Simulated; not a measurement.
# How the atoms sit in MgH₂

MgH₂ (space group P4₂/mnm, No. 136); a = 4.429 Å and c = 2.973 Å. This is the relaxed structure, by LDA.

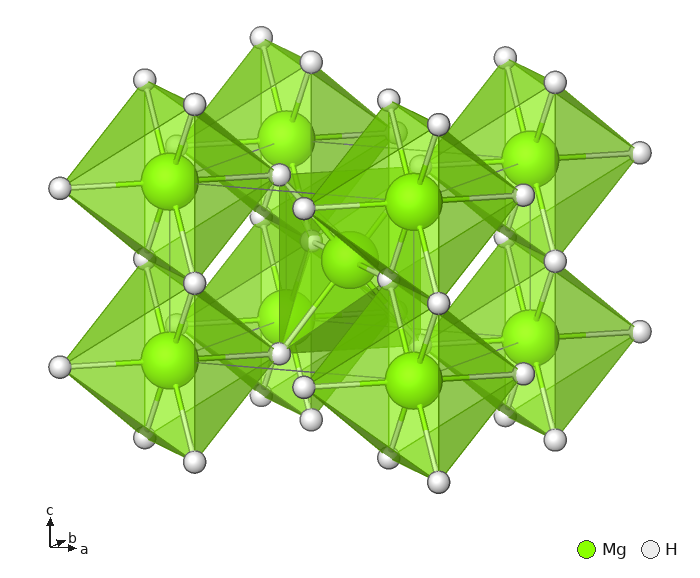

The Mg atoms sit inside the shaded polyhedra. The frame is the conventional cell. Atoms beyond the cell are drawn where they complete the neighbours of those inside.

Around each Mg lie six H, at the corners of a distorted octahedron, 1.91–1.93 Å away. The MgH₆ octahedra share edges and corners with one another. Each H is bound to three Mg. Taken together, the bonds run through the whole crystal in three dimensions.

The conventional cell holds 2 formula units in 58.3 Å³, which makes a density of 1.50 g/cm³.

Run time: 1.9 s on 4 threads of Intel Xeon 6975P-C (Granite Rapids), shared host (cell relaxation, LDA, MgH2, 6 atoms, k-mesh 4×4×6, cutoff 420 eV).
